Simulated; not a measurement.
**Al2H (quartet): a spread of methods, bases and active spaces at scale of all distances = 1.973**

Aim: run Al2H (quartet) at one geometry under a spread of methods, basis sets, frozen cores, active spaces and options, and see what each costs and gives.

Computed with an electronic-structure code, Gaussian basis. Level: the settings change from run to run.

## (1) The geometry

The geometry derives from a PBE0/def2-TZVP stationary point (not a proven minimum). All distances are scaled together.

3 atoms, charge 0, spin multiplicity 4.

Atoms are counted from 1 here; the program's logs count them from 0.

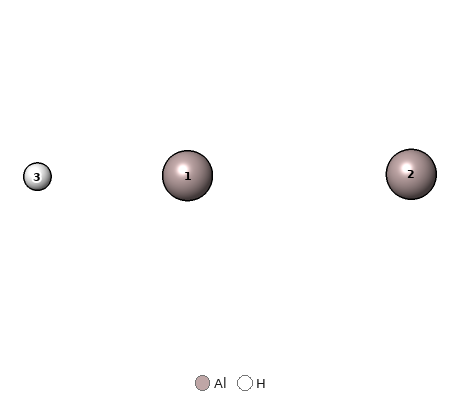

The structure; aluminium light grey, hydrogen white; atoms are numbered from 1 in the order of the file.

Coordinates:

```xyz
3
charge 0, multiplicity 4
Al    0.00000    0.00000    0.51112
Al    0.00000    0.00000   -4.14598
H     0.00000    0.00000    3.63486
```

## (2) HF/def2-SVPD

Contents of in.yaml:

```yaml
crystal:
  periodic: [false, false, false]
  atoms:
    - {symbol: Al, position_ang: [0.000000, 0.000000, 0.511118]}
    - {symbol: Al, position_ang: [0.000000, 0.000000, -4.145983]}
    - {symbol: H, position_ang: [0.000000, 0.000000, 3.634864]}
basis:
  gaussian: {orbitals: def2-SVPD}
magnetization: {spin_polarized: false, initial_magnetization: 3}
hamiltonian: {xc: hf, pseudopotentials: {relativity: scalar}}
accuracy: high
output: {orbitals: {seedname: orbitals}}
```

Started as:

```
$ dft run in.yaml --threads 1 --pin off --events-out ev --progress --plain --max-ram 2393MiB
```

The log of the run:

```text
Functional definition: HF
  name "HF"
  cite "Fock, Z. Phys. 61, 126 (1930) doi:10.1007/BF01340294"
  parent pbe
  exchange = exact_x
  correlation = 0
913 factors; integrals over basis functions are off by at most 3.5e-9 eV
mean field evaluation 1: about -13192.5127 eV, gradient 5.1e0 eV
mean field evaluation 2: about -13192.5223 eV, gradient 5.1e0 eV
mean field evaluation 4: about -13193.5034 eV, gradient 1.8e0 eV
mean field evaluation 8: about -13193.9873 eV, gradient 5.0e-1 eV
mean field evaluation 16: about -13193.9942 eV, gradient 6.4e-5 eV
mean field evaluation 32: about -13181.6889 eV, gradient 1.1e1 eV
mean field evaluation 64: about -13193.4069 eV, gradient 8.0e-6 eV
mean field evaluation 96: about -13193.7493 eV, gradient 1.5e0 eV
mean field evaluation 128: about -13193.9738 eV, gradient 9.1e-2 eV
mean field evaluation 160: about -13193.9695 eV, gradient 8.5e-2 eV
mean field evaluation 192: about -13193.4581 eV, gradient 3.4e-1 eV
mean field evaluation 224: about -13193.8120 eV, gradient 2.2e0 eV
mean field evaluation 256: about -13193.9538 eV, gradient 1.3e0 eV
mean field evaluation 288: about -13193.9509 eV, gradient 9.4e-1 eV
mean field evaluation 320: about -13193.8868 eV, gradient 8.7e-2 eV
mean field evaluation 352: about -13193.9942 eV, gradient 1.1e-4 eV
mean field evaluation 384: about -13184.4416 eV, gradient 1.3e1 eV
mean field evaluation 416: about -13182.1916 eV, gradient 7.9e0 eV
mean field -13193.99415059 eV, -484.8703418239 hartree, gradient 6.2e-8 eV, S^2 3.750000; 11 other end points of the search recorded, 0 dependent functions left out
reference -13193.99415059 eV, -484.8703418239 hartree; 15, 12 occupied and 41, 44 virtual orbitals, 913 factors
Total energy: -13193.99415059 eV, -484.8703418239 hartree
Relativity: scalar
```

Run time: 3.2 s. Hardware: 1 thread of Intel Xeon 6975P-C, shared host.

## (3) MRCISD+Q(5,5)/6-31G

Contents of in.yaml:

```yaml
crystal:
  periodic: [false, false, false]
  atoms:
    - {symbol: Al, position_ang: [0.000000, 0.000000, 0.511118]}
    - {symbol: Al, position_ang: [0.000000, 0.000000, -4.145983]}
    - {symbol: H, position_ang: [0.000000, 0.000000, 3.634864]}
basis:
  gaussian: {orbitals: 6-31G}
magnetization: {spin_polarized: false, initial_magnetization: 3}
correlation: {method: fic_mrcisd_q, electrons: outside_noble_gas, active_space: {window: {electrons: 5, orbitals: 5}, states: [{multiplicity: 4, weights: [0.5, 1]}, {multiplicity: 6, weights: [1]}]}}
```

The command is unchanged.

The log of the run (excerpt; [...] marks lines left out):

```text
Functional definition: HF
  name "HF"
  cite "Fock, Z. Phys. 61, 126 (1930) doi:10.1007/BF01340294"
  parent pbe
[...]
535 factors; integrals over basis functions are off by at most 7.9e-8 eV
[...]
mean field -13175.98983872 eV, -484.2086955663 hartree, gradient 2.2e-6 eV, S^2 3.750000; 18 other end points of the search recorded, 0 dependent functions left out
reference -13175.98983872 eV, -484.2086955663 hartree; 15, 12 occupied and 13, 16 virtual orbitals, 535 factors
state -13176.23153150 eV, -484.2175776122 hartree
state -13176.23153150 eV, -484.2175776122 hartree
contracted CI cycle   1: correlation 0.00000000 eV, 0.0000000000 hartree, residual 4.92e0 eV
contracted CI cycle   2: correlation -1.26226181 eV, -0.0463872658 hartree, residual 1.19e0 eV
contracted CI cycle   3: correlation -1.33375856 eV, -0.0490147232 hartree, residual 3.80e-1 eV
[...]
contracted CI cycle  17: correlation -0.91783712 eV, -0.0337298919 hartree, residual 2.00e-3 eV
contracted CI cycle  18: correlation -0.91783746 eV, -0.0337299044 hartree, residual 1.61e-3 eV
contracted CI cycle  19: correlation -0.91783762 eV, -0.0337299102 hartree, residual 9.96e-4 eV
contracted CI cycle  20: correlation -0.91783768 eV, -0.0337299126 hartree, residual 4.36e-4 eV
state -13173.60911767 eV, -484.1212056813 hartree; corrected -13174.60024286 eV, -484.1576288605 hartree
state -13176.23153150 eV, -484.2175776122 hartree; corrected -13177.69580683 eV, -484.2713887379 hartree
state -13176.23153150 eV, -484.2175776122 hartree; corrected -13177.69580683 eV, -484.2713887379 hartree
state -13173.71313464 eV, -484.1250282347 hartree; corrected -13174.74257671 eV, -484.1628595330 hartree
[...]
an earlier search ended where averaged states of different weights were degenerate, so these states were given the mean of their weights and the orbitals were optimised with it
Total energy: -13176.51451478 eV, -484.2279770559 hartree
```

Run time: 2 s. Hardware: 1 thread of Intel Xeon 6975P-C, shared host.

From the report: 6 determinants; active occupations (of the averaged states) 1.57, 1.00, 1.00, 0.71, 0.71.

## (4) CCSDT(Q) on UHF/6-31G

Contents of in.yaml:

```yaml
crystal:
  periodic: [false, false, false]
  atoms:
    - {symbol: Al, position_ang: [0.000000, 0.000000, 0.511118]}
    - {symbol: Al, position_ang: [0.000000, 0.000000, -4.145983]}
    - {symbol: H, position_ang: [0.000000, 0.000000, 3.634864]}
basis:
  gaussian: {orbitals: 6-31G}
magnetization: {spin_polarized: true, initial_magnetization: 3}
correlation: {method: ccsdt_q, electrons: outside_noble_gas}
accuracy: high
```

The command is unchanged.

The log of the run (excerpt; [...] marks lines left out):

```text
Functional definition: HF
  name "HF"
  cite "Fock, Z. Phys. 61, 126 (1930) doi:10.1007/BF01340294"
  parent pbe
[...]
555 factors; integrals over basis functions are off by at most 3.5e-9 eV
[...]
mean field -13176.00013784 eV, -484.2090740519 hartree, gradient 2.0e-8 eV, S^2 3.752520; 35 other end points of the search recorded, 0 dependent functions left out
determinant -13176.00013784 eV, -484.2090740519 hartree, with singles and doubles -13177.64098570 eV, -484.2693740987 hartree
determinant -13175.93462743 eV, -484.2066665888 hartree, with singles and doubles -13177.54989551 eV, -484.2660265960 hartree
determinant -13175.89596504 eV, -484.2052457722 hartree, with singles and doubles -13177.50486090 eV, -484.2643716044 hartree
determinant -13175.71337880 eV, -484.1985358518 hartree, with singles and doubles -13177.36701025 eV, -484.2593056866 hartree
[...]
determinant -13175.71337880 eV, -484.1985358518 hartree, with singles and doubles -13177.40143457 eV, -484.2605707568 hartree
determinant -13175.07346055 eV, -484.1750192898 hartree, with singles and doubles -13177.57364758 eV, -484.2668994683 hartree
determinant -13174.60406628 eV, -484.1577693683 hartree, with singles and doubles -13177.33687346 eV, -484.2581981798 hartree
10 core orbitals not correlated: weight in the atoms' cores, before any rotation towards them, 1.000 or more for the frozen orbitals, at most 0.000 for the correlated occupied ones
reference -13176.00013784 eV, -484.2090740519 hartree; 5, 2 occupied and 13, 16 virtual orbitals, 555 factors
second order -0.95412538 eV of doubles, -0.00000000 eV of singles
cycle   1  -1.34489950 eV  change   -3.9e-1 eV  update   8.1e-2
[...]
cycle  46  -1.67802922 eV  change   9.6e-11 eV  update  6.5e-10
perturbative correction -0.00114581 eV, -0.0000421078 hartree
Total energy: -13177.67931287 eV, -484.2707825961 hartree
```

Wall time 5.5 s (1 thread of Intel Xeon 6975P-C, shared host).

From the report: ⟨S²⟩ of the determinant 3.753 (pure quartet: 3.75); correlation -1.6792 eV; T1 0.043; largest double amplitude 0.27.

## (5) NEVPT2(3,5)/def2-mTZVP

Contents of in.yaml:

```yaml
crystal:
  periodic: [false, false, false]
  atoms:
    - {symbol: Al, position_ang: [0.000000, 0.000000, 0.511118]}
    - {symbol: Al, position_ang: [0.000000, 0.000000, -4.145983]}
    - {symbol: H, position_ang: [0.000000, 0.000000, 3.634864]}
basis:
  gaussian: {orbitals: def2-mTZVP}
magnetization: {spin_polarized: false, initial_magnetization: 3}
correlation: {method: sc_nevpt2, electrons: outside_noble_gas, active_space: {window: {electrons: 3, orbitals: 5}}}
```

Same command.

The log of the run (excerpt; [...] marks lines left out):

```text
Functional definition: HF
  name "HF"
  cite "Fock, Z. Phys. 61, 126 (1930) doi:10.1007/BF01340294"
  parent pbe
[...]
423 factors; integrals over basis functions are off by at most 3.0e-4 eV
[...]
mean field -13176.89993874 eV, -484.2421411251 hartree, gradient 1.6e-6 eV, S^2 3.750000; 17 other end points of the search recorded, 0 dependent functions left out
reference -13176.89993874 eV, -484.2421411251 hartree; 15, 12 occupied and 32, 35 virtual orbitals, 423 factors
state -13176.93780737 eV, -484.2435327715 hartree
state -13176.93780737 eV, -484.2435327715 hartree; corrected -13178.45560153 eV, -484.2993106782 hartree
state -13174.08939304 eV, -484.1388554757 hartree
state -13174.08939304 eV, -484.1388554757 hartree; corrected -13175.38826049 eV, -484.1865879742 hartree
state -13176.93780737 eV, -484.2435327715 hartree; corrected -13178.45560153 eV, -484.2993106782 hartree
Total energy: -13178.45560153 eV, -484.2993106782 hartree
```

Run time: 5 s. Hardware: 1 thread of Intel Xeon 6975P-C, shared host.

From the report: 6 determinants; active occupations 1.00, 0.93, 0.93, 0.07, 0.07.

## (6) NEVPT4(SD)(7,7)/STO-3G

Contents of in.yaml:

```yaml
crystal:
  periodic: [false, false, false]
  atoms:
    - {symbol: Al, position_ang: [0.000000, 0.000000, 0.511118]}
    - {symbol: Al, position_ang: [0.000000, 0.000000, -4.145983]}
    - {symbol: H, position_ang: [0.000000, 0.000000, 3.634864]}
basis:
  gaussian: {orbitals: STO-3G}
magnetization: {spin_polarized: false, initial_magnetization: 3}
hamiltonian: {pseudopotentials: {relativity: none}}
correlation: {method: fic_nevpt4_sd, electrons: all, active_space: {window: {electrons: 7, orbitals: 7}}}
```

Launched as before.

The log of the run (excerpt; [...] marks lines left out):

```text
Functional definition: HF
  name "HF"
  cite "Fock, Z. Phys. 61, 126 (1930) doi:10.1007/BF01340294"
  parent pbe
[...]
191 factors; integrals over basis functions are off by at most 1.7e-5 eV
[...]
mean field -13012.05364636 eV, -478.1841516169 hartree, gradient 9.1e-7 eV, S^2 3.750000; 20 other end points of the search recorded, 0 dependent functions left out
reference -13012.05364636 eV, -478.1841516169 hartree; 15, 12 occupied and 4, 7 virtual orbitals, 191 factors
state -13012.78870607 eV, -478.2111645633 hartree
state -13012.78870607 eV, -478.2111645633 hartree; corrected -13013.59060433 eV, -478.2406337805 hartree
state -13012.74915072 eV, -478.2097109307 hartree
state -13012.74915072 eV, -478.2097109307 hartree; corrected -13013.60249303 eV, -478.2410706824 hartree
state -13012.74915072 eV, -478.2097109307 hartree; corrected -13013.60249303 eV, -478.2410706824 hartree
WARN: the results are in doubt because another end's mean lies 0.040 eV lower, and its corrected mean 0.012 eV higher
Total energy: -13013.60249303 eV, -478.2410706824 hartree
In doubt: another end's mean lies 0.040 eV lower, and its corrected mean 0.012 eV higher
```

Run time: 5.5 s. Hardware: 1 thread of Intel Xeon 6975P-C, shared host.

From the report: 92 determinants; active occupations 2.00, 1.93, 1.00, 1.00, 1.00, 0.03, 0.03. Mind the lines of doubt at the end of the log.

## (7) CCSDT(Q)/B on ROHF/6-31G*

Contents of in.yaml:

```yaml
crystal:
  periodic: [false, false, false]
  atoms:
    - {symbol: Al, position_ang: [0.000000, 0.000000, 0.511118]}
    - {symbol: Al, position_ang: [0.000000, 0.000000, -4.145983]}
    - {symbol: H, position_ang: [0.000000, 0.000000, 3.634864]}
basis:
  gaussian: {orbitals: "6-31G*"}
magnetization: {spin_polarized: false, initial_magnetization: 3}
correlation: {method: ccsdt_q_b, electrons: outside_noble_gas, diis_vectors: 2}
scf: {lower_state_search: light}
output: {forces: true}
```

Same command.

The log of the run (excerpt; [...] marks lines left out):

```text
Functional definition: HF
  name "HF"
  cite "Fock, Z. Phys. 61, 126 (1930) doi:10.1007/BF01340294"
  parent pbe
[...]
611 factors; integrals over basis functions are off by at most 1.2e-7 eV
[...]
mean field -13176.02842959 eV, -484.2101137548 hartree, gradient 2.2e-6 eV, S^2 3.750000; 27 other end points of the search recorded, 0 dependent functions left out
[...]
determinant -13176.02842959 eV, -484.2101137548 hartree, with singles and doubles -13178.56565126 eV, -484.3033549313 hartree
determinant -13175.96201340 eV, -484.2076730048 hartree, with singles and doubles -13178.49385649 eV, -484.3007165221 hartree
determinant -13175.92357518 eV, -484.2062604261 hartree, with singles and doubles -13178.45866300 eV, -484.2994231851 hartree
determinant -13175.74642427 eV, -484.1997502503 hartree, with singles and doubles -13178.29981580 eV, -484.2935856581 hartree
[...]
10 core orbitals not correlated: weight in the atoms' cores, before any rotation towards them, 1.000 or more for the frozen orbitals, at most 0.000 for the correlated occupied ones
reference -13176.02842959 eV, -484.2101137548 hartree; 5, 2 occupied and 25, 28 virtual orbitals, 611 factors
second order -1.66666020 eV of doubles, -0.07492811 eV of singles
cycle   1  -2.24549810 eV  change   -5.0e-1 eV  update   8.3e-2
[...]
cycle   8  -2.60521229 eV  change   -1.1e-8 eV  update   3.2e-8
perturbative correction -0.00317710 eV, -0.0001167563 hartree
[...]
Total energy: -13178.63681898 eV, -484.3059702967 hartree
Atom 0 at     0.000000     0.000000     0.511118 Å, force     0.000000    -0.000000    -0.220427 eV/Å
Atom 1 at     0.000000     0.000000    -4.145983 Å, force    -0.000000    -0.000000     0.168550 eV/Å
Atom 2 at     0.000000     0.000000     3.634864 Å, force    -0.000000    -0.000000     0.051877 eV/Å
Dipole moment:     0.000000    -0.000000    -0.099915 e Å
```

Run time: 41 s. Hardware: 1 thread of Intel Xeon 6975P-C, shared host; peak memory 0.44 GiB.

From the report: correlation -2.6084 eV; T1 0.034; largest double amplitude 0.21.

## (8) The runs in one table

Where basis and cores are those of an earlier FCI/6-31G run (-13177.6800 eV), and the state is the same kind, the miss against it is given. † marks a result that the program doubts.

```tsv
level	correlated	functions	energy (eV)	from FCI (meV)	time
HF/def2-SVPD (relativity set)		56	-13193.9942		3.2 s
MRCISD+Q(5,5)/6-31G (mean of several states)	outside noble gas	28	-13176.5145		2 s
CCSDT(Q) on UHF/6-31G	outside noble gas	28	-13177.6793	0.7	5.5 s
NEVPT2(3,5)/def2-mTZVP	outside noble gas	47	-13178.4556		5 s
NEVPT4(SD)(7,7)/STO-3G †	all	19	-13013.6025		5.5 s
CCSDT(Q)/B on ROHF/6-31G*	outside noble gas	40	-13178.6368		41 s
```

## (9) Outcome

| quantity | value |
| --- | --- |
| runs | 6 |
| quickest | MRCISD+Q(5,5)/6-31G (mean of several states), 2 s |
| slowest | CCSDT(Q)/B on ROHF/6-31G*, 41 s |

Total energies in different bases, with other cores or another treatment of relativity can't be set against each other. CCSDT(Q)/B on ROHF/6-31G* took 20 times as long as MRCISD+Q(5,5)/6-31G (mean of several states); the jobs differ in more than the method.
